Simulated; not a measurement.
# Counting the atoms in a cell of AlClO

AlClO in the orthorhombic space group Pmmn; a = 3.112 Å, b = 3.596 Å and c = 7.647 Å. This is the relaxed structure, by LDA.

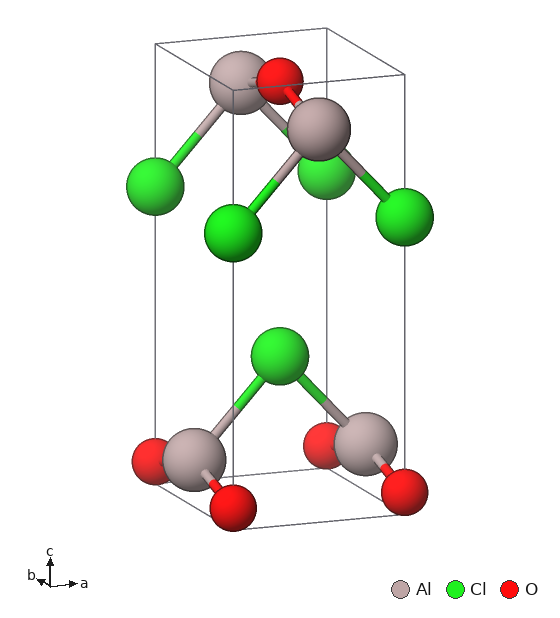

An atom on a face belongs half to this cell, one on an edge a quarter and one at a corner an eighth, since the neighbouring cells share it. That gives:

| element | place | drawn | share of each | atoms |
| --- | --- | --- | --- | --- |
| Al | on a face | 4 | 1/2 | 2 |
| Cl | on an edge | 4 | 1/4 | 1 |
| Cl | inside | 1 | 1 | 1 |
| O | on an edge | 4 | 1/4 | 1 |
| O | inside | 1 | 1 | 1 |

So the cell holds 2 Al, 2 Cl and 2 O, which is two formula units of AlClO.

Its volume is 85.60 Å³ and the atoms in it weigh 156.86 u, so the density is 156.86 × 1.6605 / 85.60 = 3.04 g/cm³.

Whether AlClO takes this structure at room conditions isn't tested here.

The run (cell relaxation, LDA, AlClO, 6 atoms, k-mesh 9×7×4, cutoff 420 eV) took 42 s on 1 thread of Arm Neoverse V2, shared host.
